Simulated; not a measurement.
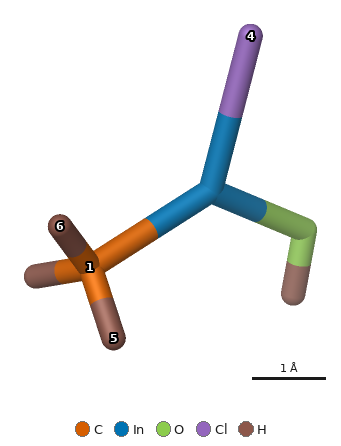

Figure 1. The starting structure (stick view, seen at a tilt; atoms are numbered from 1 in the order of the input). Sticks mark near contacts.

# Molecular dynamics, with input and output: CH4ClInO (part 1 of 2)

The run: molecular dynamics of CH4ClInO, SMILES [CH3][In]([OH])[Cl]. Method and program: RKS PBE/def2-SVP.

The geometry comes from this level: PBE0-D4/def2-TZVP. Figures and captions count atoms from 1; the log counts them from 0 in places.

The program's output:
```
Functional definition: PBE
  name "PBE"
  cite "Perdew, Burke & Ernzerhof, Phys. Rev. Lett. 77, 3865 (1996) doi:10.1103/PhysRevLett.77.3865"
  parent pbe
  parameter kappa = 0.804
  parameter beta = 0.06672455060314922
  exchange = pbe_x(kappa = kappa, mu = beta*pi^2/3)
  correlation = pbe_c(beta = beta)
1044 factors; their error is unknown
mean field evaluation 1: about -20817.2941 eV, gradient 8.2e1 eV
mean field evaluation 2: about -20719.8510 eV, gradient 1.9e2 eV
mean field evaluation 4: about -20831.5350 eV, gradient 1.5e1 eV
mean field evaluation 8: about -20832.1205 eV, gradient 1.4e-1 eV
mean field evaluation 16: about -20832.0893 eV, gradient 1.5e-4 eV
mean field -20832.08934636 eV, -765.5651629814 hartree, gradient 3.2e-5 eV, S^2 0.000000; 0 other end points of the search recorded, 0 dependent functions left out
the calculation of the forces begins
reference -20832.08939412 eV, -765.5651647366 hartree; 28, 28 occupied and 64, 64 virtual orbitals, 1044 factors
md step     0: t =     0.00 fs  T =  1500.0 K  F+E_penalty+E_count = -20832.08934636 eV  E_kin = 1.163340 eV  conserved = -20830.92600637 eV  (27 SCF iters)
these checks for a lower state are left out or cut short: starts, cluster_reference, orbital_swaps, neighbouring_geometries, increment
1044 factors; their error is unknown
mean field -20832.01300239 eV, -765.5623573923 hartree, gradient 1.9e-5 eV, S^2 0.000000; 0 other end points of the search recorded, 0 dependent functions left out
the calculation of the forces begins
reference -20832.01305011 eV, -765.5623591459 hartree; 28, 28 occupied and 64, 64 virtual orbitals, 1044 factors
md step     1: t =     1.00 fs  T =  1405.1 K  F+E_penalty+E_count = -20832.01300239 eV  E_kin = 1.089701 eV  conserved = -20830.92330299 eV  (29 SCF iters)
[... from here on the SCF iterations and repeated set-up lines of each step are left out, up to the last step ...]
md step     2: t =     2.00 fs  T =  1245.0 K  F+E_penalty+E_count = -20831.88597410 eV  E_kin = 0.965590 eV  conserved = -20830.92040114 eV  (28 SCF iters)
md step     3: t =     3.00 fs  T =  1073.8 K  F+E_penalty+E_count = -20831.75337573 eV  E_kin = 0.832786 eV  conserved = -20830.92065075 eV  (29 SCF iters)
md step     4: t =     4.00 fs  T =   902.5 K  F+E_penalty+E_count = -20831.61963543 eV  E_kin = 0.699981 eV  conserved = -20830.91979609 eV  (29 SCF iters)
md step     5: t =     5.00 fs  T =   749.2 K  F+E_penalty+E_count = -20831.49824157 eV  E_kin = 0.581078 eV  conserved = -20830.91742300 eV  (29 SCF iters)
md step     6: t =     6.00 fs  T =   649.8 K  F+E_penalty+E_count = -20831.42046680 eV  E_kin = 0.503954 eV  conserved = -20830.91692547 eV  (29 SCF iters)
md step     7: t =     7.00 fs  T =   612.2 K  F+E_penalty+E_count = -20831.39251267 eV  E_kin = 0.474766 eV  conserved = -20830.91835312 eV  (28 SCF iters)
md step     8: t =     8.00 fs  T =   617.1 K  F+E_penalty+E_count = -20831.39598009 eV  E_kin = 0.478563 eV  conserved = -20830.91826960 eV  (30 SCF iters)
md step     9: t =     9.00 fs  T =   669.3 K  F+E_penalty+E_count = -20831.43439424 eV  E_kin = 0.519116 eV  conserved = -20830.91644722 eV  (29 SCF iters)
md step    10: t =    10.00 fs  T =   790.5 K  F+E_penalty+E_count = -20831.53029513 eV  E_kin = 0.613053 eV  conserved = -20830.91883344 eV  (29 SCF iters)
md step    11: t =    11.00 fs  T =   934.4 K  F+E_penalty+E_count = -20831.64718764 eV  E_kin = 0.724648 eV  conserved = -20830.92469260 eV  (28 SCF iters)
md step    12: t =    12.00 fs  T =  1009.7 K  F+E_penalty+E_count = -20831.70526621 eV  E_kin = 0.783068 eV  conserved = -20830.92504209 eV  (29 SCF iters)
md step    13: t =    13.00 fs  T =  1006.2 K  F+E_penalty+E_count = -20831.69805193 eV  E_kin = 0.780362 eV  conserved = -20830.92130216 eV  (29 SCF iters)
md step    14: t =    14.00 fs  T =   980.5 K  F+E_penalty+E_count = -20831.67655544 eV  E_kin = 0.760413 eV  conserved = -20830.92056507 eV  (29 SCF iters)
md step    15: t =    15.00 fs  T =   954.4 K  F+E_penalty+E_count = -20831.65603253 eV  E_kin = 0.740178 eV  conserved = -20830.92111862 eV  (29 SCF iters)
md step    16: t =    16.00 fs  T =   922.2 K  F+E_penalty+E_count = -20831.62931059 eV  E_kin = 0.715232 eV  conserved = -20830.92021244 eV  (29 SCF iters)
md step    17: t =    17.00 fs  T =   896.3 K  F+E_penalty+E_count = -20831.60679676 eV  E_kin = 0.695169 eV  conserved = -20830.91866090 eV  (29 SCF iters)
md step    18: t =    18.00 fs  T =   898.4 K  F+E_penalty+E_count = -20831.60765105 eV  E_kin = 0.696730 eV  conserved = -20830.91889915 eV  (28 SCF iters)
md step    19: t =    19.00 fs  T =   921.9 K  F+E_penalty+E_count = -20831.62662880 eV  E_kin = 0.715004 eV  conserved = -20830.92062001 eV  (28 SCF iters)
md step    20: t =    20.00 fs  T =   942.1 K  F+E_penalty+E_count = -20831.64082223 eV  E_kin = 0.730636 eV  conserved = -20830.92027991 eV  (29 SCF iters)
md step    21: t =    21.00 fs  T =   960.5 K  F+E_penalty+E_count = -20831.65352694 eV  E_kin = 0.744957 eV  conserved = -20830.91984181 eV  (29 SCF iters)
md step    22: t =    22.00 fs  T =   985.3 K  F+E_penalty+E_count = -20831.67224383 eV  E_kin = 0.764183 eV  conserved = -20830.92059496 eV  (29 SCF iters)
md step    23: t =    23.00 fs  T =  1016.8 K  F+E_penalty+E_count = -20831.69368154 eV  E_kin = 0.788617 eV  conserved = -20830.91895345 eV  (29 SCF iters)
md step    24: t =    24.00 fs  T =  1068.5 K  F+E_penalty+E_count = -20831.73399695 eV  E_kin = 0.828657 eV  conserved = -20830.92069494 eV  (29 SCF iters)
md step    25: t =    25.00 fs  T =  1105.4 K  F+E_penalty+E_count = -20831.76491608 eV  E_kin = 0.857266 eV  conserved = -20830.92458642 eV  (29 SCF iters)
md step    26: t =    26.00 fs  T =  1072.2 K  F+E_penalty+E_count = -20831.73546373 eV  E_kin = 0.831548 eV  conserved = -20830.92248336 eV  (29 SCF iters)
md step    27: t =    27.00 fs  T =   998.0 K  F+E_penalty+E_count = -20831.67240040 eV  E_kin = 0.774013 eV  conserved = -20830.91855720 eV  (29 SCF iters)
md step    28: t =    28.00 fs  T =   948.2 K  F+E_penalty+E_count = -20831.63171168 eV  E_kin = 0.735366 eV  conserved = -20830.91807568 eV  (29 SCF iters)
md step    29: t =    29.00 fs  T =   939.3 K  F+E_penalty+E_count = -20831.62448434 eV  E_kin = 0.728447 eV  conserved = -20830.91933835 eV  (29 SCF iters)
these checks for a lower state are left out or cut short: starts, cluster_reference, orbital_swaps, neighbouring_geometries, increment
1044 factors; their error is unknown
mean field -20831.63336006 eV, -765.5484057938 hartree, gradient 2.3e-5 eV, S^2 0.000000; 0 other end points of the search recorded, 0 dependent functions left out
the calculation of the forces begins
reference -20831.63340838 eV, -765.5484075696 hartree; 28, 28 occupied and 64, 64 virtual orbitals, 1044 factors
1044 factors; their error is unknown
mean field evaluation 256: about -20831.6631 eV, gradient 1.2e0 eV
mean field -20831.63336006 eV, -765.5484057938 hartree, gradient 2.3e-5 eV, S^2 0.000000; 1 other end points of the search recorded, 0 dependent functions left out
the calculation of the forces begins
reference -20831.63340838 eV, -765.5484075696 hartree; 28, 28 occupied and 64, 64 virtual orbitals, 1044 factors
md step    30: t =    30.00 fs  T =   951.6 K  F+E_penalty+E_count = -20831.63336006 eV  E_kin = 0.738024 eV  conserved = -20830.92026960 eV  (28 SCF iters)
```

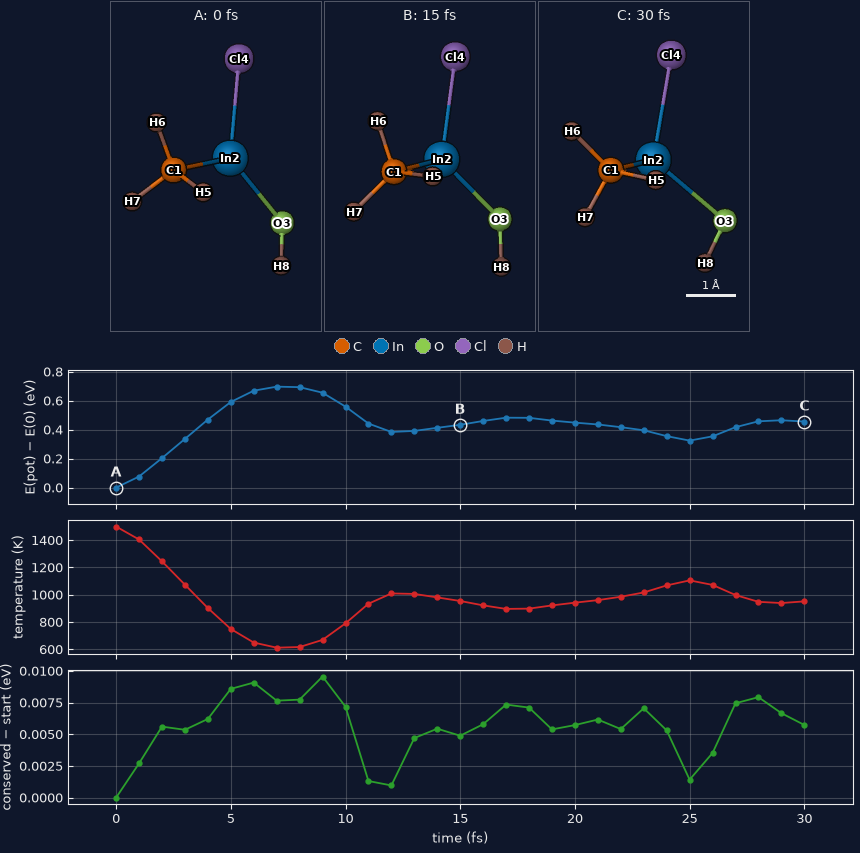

Figure 2. Frames of the molecular dynamics (ball-and-stick, seen at a tilt) above the curves, on which the letters mark them. The trajectory kept here has 31 frames over 30 fs. The temperature starts at 1500 K, ranges from 612 to 1500 K and averages 974 K over the second half. The potential energy ends 0.456 eV above its first value. The conserved quantity stays within 0.0096 eV. After an unweighted best fit of the last frame on the first, the root-mean-square displacement is 0.30 Å.

```
Total energy: -20831.63340838 eV, -765.5484075696 hartree
Atom 0 at    -0.656159     1.238112    -0.367487 Å, force    -1.824276    -0.625163    -0.259461 eV/Å
Atom 1 at     0.275994    -0.747893    -0.137802 Å, force     1.060006    -0.538143    -0.498631 eV/Å
Atom 2 at     1.890838    -1.253999     1.145050 Å, force    -1.701893     0.845210     0.063041 eV/Å
Atom 3 at     0.487738    -2.357202    -1.962171 Å, force    -0.210239     0.423384     0.505136 eV/Å
Atom 4 at     0.262784     1.829969    -0.405741 Å, force     0.123566     0.564719    -0.835047 eV/Å
Atom 5 at    -1.541685     1.343693    -1.148798 Å, force     2.125697    -0.158496     0.996539 eV/Å
Atom 6 at    -1.092452     1.494034     0.607524 Å, force    -0.235176    -0.050206     0.394216 eV/Å
Atom 7 at     1.549593    -0.770422     1.950480 Å, force     0.662315    -0.461305    -0.365792 eV/Å
Dipole moment:    -0.568536     0.795711     0.491367 e Å
```

Trajectory as extended XYZ (Å, eV, eV/Å), 31 frames, from step=0 to step=30:
```
8
Properties=species:S:1:pos:R:3:forces:R:3 step=0 time_fs=0.0 energy=-20832.08935 temperature=1500.0
C    -0.8330    1.0321   -0.2872    0.0565  -0.0818   0.0031
In    0.3713   -0.7231   -0.1847   -0.2926   0.3957  -0.0574
O     1.6182   -1.3200    1.2300    0.5118  -0.8250  -0.0385
Cl    0.3798   -2.3202   -1.8774    0.0073  -0.4325  -0.4495
H    -0.2132    1.9133   -0.1234    0.3452   0.4483   0.0775
H    -1.3009    1.0842   -1.2684   -0.2458   0.0179  -0.5313
H    -1.6015    0.9880    0.4847   -0.3980  -0.0526   0.4040
H     1.6717   -0.7114    1.9707    0.0157   0.5300   0.5921
8
Properties=species:S:1:pos:R:3:forces:R:3 step=1 time_fs=1.0 energy=-20832.01300 temperature=1405.1
C    -0.8134    1.0237   -0.2881   -0.0338   0.8053   1.4856
In    0.3685   -0.7237   -0.1823   -0.3548   0.3427  -0.1619
O     1.6160   -1.3105    1.2176    0.6701  -1.0610  -0.0607
Cl    0.3836   -2.3215   -1.8804    0.0036  -0.3675  -0.3827
H    -0.2227    1.9497   -0.1301    0.1455  -0.1598  -0.0995
H    -1.3097    1.0759   -1.2233   -0.5986   0.0540  -1.6729
H    -1.6250    1.0546    0.4693    0.1688  -0.2769   0.1617
H     1.6935   -0.7391    1.9801   -0.0009   0.6632   0.7305
8
Properties=species:S:1:pos:R:3:forces:R:3 step=2 time_fs=2.0 energy=-20831.88597 temperature=1245.0
C    -0.7939    1.0159   -0.2878   -0.4937   1.7786   2.2707
In    0.3658   -0.7243   -0.1799   -0.4087   0.2665  -0.2802
O     1.6141   -1.3015    1.2053    0.9001  -0.9159   0.4538
Cl    0.3874   -2.3229   -1.8834   -0.0015  -0.3041  -0.3174
H    -0.2309    1.9846   -0.1378    0.0047  -0.7341  -0.2525
H    -1.3241    1.0681   -1.1943   -0.6819   0.0495  -2.1417
H    -1.6468    1.1184    0.4554    0.7573  -0.5533  -0.0750
H     1.7154   -0.7604    1.9965   -0.0764   0.4128   0.3423
8
Properties=species:S:1:pos:R:3:forces:R:3 step=3 time_fs=3.0 energy=-20831.75338 temperature=1073.8
C    -0.7747    1.0095   -0.2857   -1.4078   2.6469   1.9975
In    0.3630   -0.7249   -0.1775   -0.4561   0.1719  -0.4124
O     1.6129   -1.2931    1.1932    1.1939  -0.6325   1.2535
Cl    0.3912   -2.3244   -1.8865   -0.0080  -0.2428  -0.2539
H    -0.2390    2.0124   -0.1479   -0.0144  -1.1252  -0.3563
H    -1.3451    1.0607   -1.1857   -0.2884  -0.0082  -1.7130
H    -1.6614    1.1770    0.4408    1.1880  -0.8355  -0.1921
H     1.7365   -0.7779    2.0162   -0.2073   0.0255  -0.3232
8
Properties=species:S:1:pos:R:3:forces:R:3 step=4 time_fs=4.0 energy=-20831.61963 temperature=902.5
C    -0.7567    1.0052   -0.2820   -2.5055   3.2460   1.0756
In    0.3601   -0.7255   -0.1751   -0.4995   0.0696  -0.5531
O     1.6123   -1.2851    1.1819    1.4846  -0.4518   1.9513
Cl    0.3950   -2.3259   -1.8897   -0.0154  -0.1842  -0.1926
H    -0.2472    2.0295   -0.1614    0.0908  -1.2711  -0.4094
H    -1.3689    1.0533   -1.1936    0.3929  -0.0866  -0.8121
H    -1.6647    1.2276    0.4244    1.3905  -1.0719  -0.1716
H     1.7556   -0.7950    2.0328   -0.3385  -0.2500  -0.8882
8
Properties=species:S:1:pos:R:3:forces:R:3 step=5 time_fs=5.0 energy=-20831.49824 temperature=749.2
C    -0.7406    1.0036   -0.2774   -3.4013   3.4593   0.0545
In    0.3572   -0.7261   -0.1728   -0.5404  -0.0261  -0.6924
O     1.6126   -1.2774    1.1717    1.7026  -0.4670   2.2975
Cl    0.3988   -2.3275   -1.8929   -0.0234  -0.1287  -0.1338
H    -0.2546    2.0344   -0.1788    0.3036  -1.1553  -0.4226
H    -1.3888    1.0451   -1.2092    1.0226  -0.1448   0.0339
H    -1.6546    1.2680    0.4063    1.3501  -1.2253  -0.0232
H     1.7715   -0.8146    2.0409   -0.4138  -0.3122  -1.1138
8
Properties=species:S:1:pos:R:3:forces:R:3 step=6 time_fs=6.0 energy=-20831.42047 temperature=649.8
C    -0.7274    1.0047   -0.2728   -3.8766   3.2332  -0.8256
In    0.3543   -0.7266   -0.1706   -0.5778  -0.1017  -0.8183
O     1.6140   -1.2699    1.1630    1.8036  -0.6738   2.1915
Cl    0.4026   -2.3292   -1.8962   -0.0316  -0.0768  -0.0783
H    -0.2591    2.0282   -0.2002    0.6021  -0.7872  -0.4104
H    -1.3990    1.0355   -1.2245    1.4193  -0.1673   0.5965
H    -1.6316    1.2966    0.3880    1.0607  -1.2653   0.2540
H     1.7835   -0.8372    2.0383   -0.3997  -0.1611  -0.9093
8
Properties=species:S:1:pos:R:3:forces:R:3 step=7 time_fs=7.0 energy=-20831.39251 temperature=612.2
C    -0.7172    1.0084   -0.2688   -3.8629   2.6058  -1.5465
In    0.3513   -0.7272   -0.1684   -0.6090  -0.1499  -0.9211
O     1.6164   -1.2629    1.1555    1.7771  -1.0229   1.6458
Cl    0.4064   -2.3308   -1.8995   -0.0398  -0.0292  -0.0273
H    -0.2578    2.0145   -0.2256    0.9463  -0.2341  -0.3871
H    -1.3956    1.0242   -1.2341    1.5549  -0.1583   0.8607
H    -1.5984    1.3131    0.3722    0.5230  -1.1649   0.6668
H     1.7916   -0.8613    2.0270   -0.2896   0.1533  -0.2913
8
Properties=species:S:1:pos:R:3:forces:R:3 step=8 time_fs=8.0 energy=-20831.39598 temperature=617.1
C    -0.7101    1.0142   -0.2661   -3.3594   1.7696  -2.1062
In    0.3483   -0.7278   -0.1663   -0.6315  -0.1716  -0.9963
O     1.6200   -1.2564    1.1491    1.6671  -1.4057   0.8571
Cl    0.4102   -2.3325   -1.9028   -0.0477   0.0134   0.0183
H    -0.2475    1.9986   -0.2547    1.2504   0.3271  -0.3592
H    -1.3774    1.0115   -1.2354    1.4435  -0.1288   0.8560
H    -1.5602    1.3184    0.3627   -0.1992  -0.9211   1.1857
H     1.7969   -0.8839    2.0130   -0.1232   0.5170   0.5447
8
Properties=species:S:1:pos:R:3:forces:R:3 step=9 time_fs=9.0 energy=-20831.43439 temperature=669.3
C    -0.7057    1.0215   -0.2651   -2.4628   1.0859  -2.3815
In    0.3452   -0.7284   -0.1643   -0.6439  -0.1746  -1.0454
O     1.6245   -1.2508    1.1431    1.5849  -1.6419   0.2821
Cl    0.4139   -2.3342   -1.9061   -0.0547   0.0502   0.0575
H    -0.2251    1.9858   -0.2873    1.3789   0.6304  -0.3096
H    -1.3453    0.9975   -1.2286    1.0872  -0.0910   0.5807
H    -1.5239    1.3150    0.3645   -0.8870  -0.6003   1.6686
H     1.8011   -0.9016    2.0041   -0.0025   0.7413   1.1476
8
Properties=species:S:1:pos:R:3:forces:R:3 step=10 time_fs=10.0 energy=-20831.53030 temperature=790.5
C    -0.7033    1.0296   -0.2660   -1.4296   0.8988  -2.1092
In    0.3421   -0.7290   -0.1623   -0.6444  -0.1707  -1.0717
O     1.6300   -1.2462    1.1374    1.6367  -1.5952   0.3678
Cl    0.4177   -2.3358   -1.9093   -0.0609   0.0808   0.0902
H    -0.1896    1.9790   -0.3228    1.2173   0.5022  -0.1985
H    -1.3028    0.9826   -1.2162    0.4881  -0.0602   0.0125
H    -1.4961    1.3058    0.3824   -1.1810  -0.3402   1.8340
H     1.8053   -0.9122    2.0062   -0.0261   0.6845   1.0750
```

Time and hardware: the run behind this (8 atoms in its input) took 10 s of wall time on 4 threads of AMD EPYC 9R45. Command: `dft run in.yaml --threads 4 --pin off --events-out ev --progress --plain --max-ram 10444MiB`. The host was shared with other jobs. The program was a development build.
